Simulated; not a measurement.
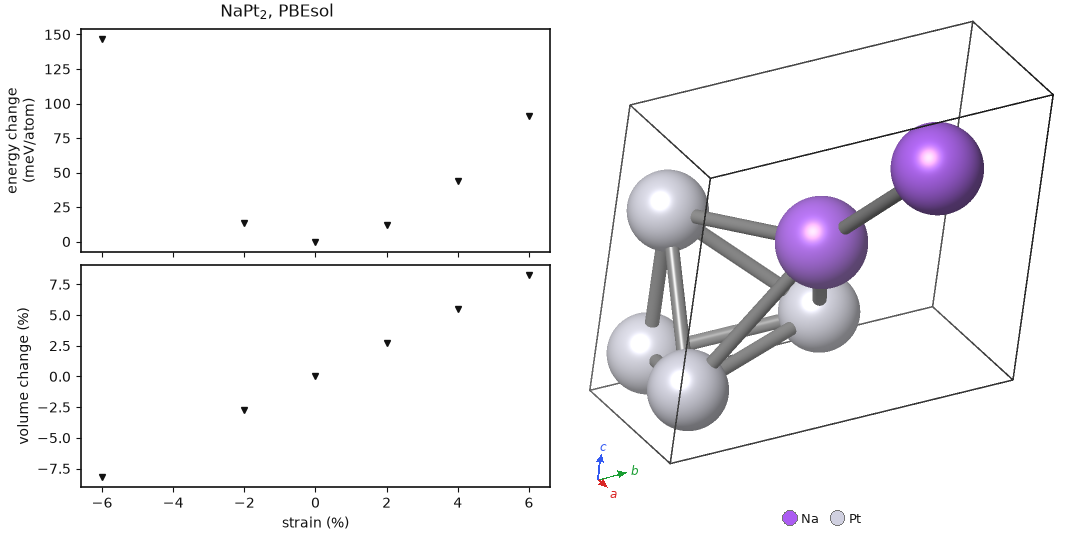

Plotted: energy change and volume change against strain for NaPt₂, space group Fd-3m (No. 227). The cell is drawn beside the plot.

Cell as given: a = 5.288 Å, b = 5.288 Å, c = 5.288 Å, α = 60.00°, β = 60.00°, γ = 60.00°; 6 atoms.

Method: energy, stress and cell of a relaxed crystal along a series of strains, atoms and what the cell freedom names relaxed within the symmetry; plane waves with PAW datasets, Γ-centred k mesh; energies extrapolated to zero smearing. Level: PBEsol, no spin polarisation.

```json
{"setting": "wave cutoff", "value": "420 eV"}
{"setting": "k mesh", "value": "8×8×8"}
{"setting": "occupations", "value": "Gaussian"}
{"setting": "smearing width", "value": "0.1 eV"}
{"setting": "strain kind", "value": "biaxial in the ab plane"}
{"setting": "cell freedom", "value": "length and tilt of c free"}
```

The point at strain −4 % is left out of the plot. What does the calculation give there?

```csv
strain (%),energy change (meV/atom),volume change (%)
-4,60,-5.50
```

Wall-clock times with 6 atoms in the input: PBEsol single point, 7 s; PBEsol cell relaxation (6 runs), 62 s to 1.7 min each. They ran on one thread of Arm Neoverse V2. Each time covers all that its run computed. The hosts were shared, so the times are rough. The program was a development build.
